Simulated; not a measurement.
# Light absorbed by a sheet of MgCl₂

A sheet of MgCl₂, a = 3.676 Å in the plane. Its cell was built from a single layer of CdCl₂, with all Cd replaced by Mg. The response was computed with PBE, for independent particles, on a mesh of 10 × 10 × 1 k-points, with Gaussian lines of 0.25 eV full width. The curve is for a free sheet in a vacuum, with light falling on it at a right angle.

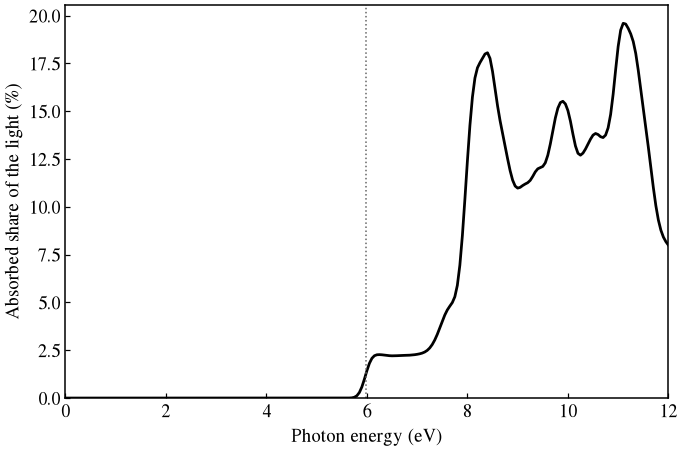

The dotted line marks the smallest vertical gap on the mesh, 5.97 eV. In the range drawn absorption is strongest at 11.1 eV, where the sheet takes up 19.6 % of the light. The first maximum lies at 8.4 eV with 18.1 %.

Weak waves in the curves can still stem from the k-mesh. The attraction between electron and hole, which binds excitons especially strongly in sheets, is left out. Local fields are left out too. PBE as a rule gives too small a gap, which the missing attraction, strong in sheets, offsets in part. Whether the sheet is stable in this form isn't tested.

Cost of the run (SCF and optical response, PBE, MgCl2, 3 atoms, k-mesh 7×7×1, cutoff 420 eV, dense mesh 10×10×1): 15 s of wall time on 4 threads of Intel Xeon 6975P-C (Granite Rapids), shared host.
